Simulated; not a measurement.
# ScPd₃ in the zone of its parent lattice

ScPd₃, cubic, space group Pm3̄m (No. 221), a = 3.982 Å. The primitive cell is four times as large as that of a simpler lattice with one atom a cell, if the elements that take turns on its sites are counted as one. Each dot is a state; its area is the share of a small-cell state that it holds at that k. Calculated with the r²SCAN functional (a plane-wave cutoff of 500 eV and 8 × 8 × 8 k-points). Zero is the Fermi level. Labels are those of the small cell's zone, taken as ideal.

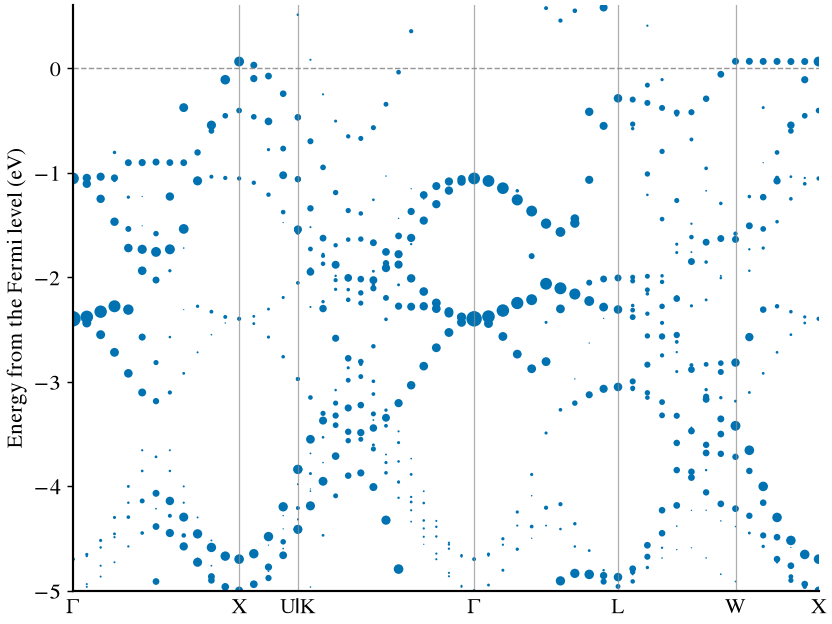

Between −5.0 eV and the Fermi level, 34 % of the weight lies in levels that hold at least 0.8 of a state (levels at one energy counted together), and 38 % in levels under half. Parts of the simple lattice's bands survive, others are split by the order. Deeper bands aren't counted, and may be mixed less or more.

## Exercises

1. Why are some of the bands faint?

## Answers

1. The true cell is four times as large, so four wave vectors of the small cell fold onto one, and the order mixes their states. A state's shares over them add up to one. A state that is faint here has its weight at the others.

Spin–orbit coupling is left out.

Measured cost: 27 s on 4 threads of AMD EPYC 7R43 (Zen 3), shared host (SCF, states at listed k-points, bands and DOS, r2SCAN, ScPd3, 4 atoms, k-mesh 8×8×8, cutoff 500 eV, dense mesh 12×12×12).
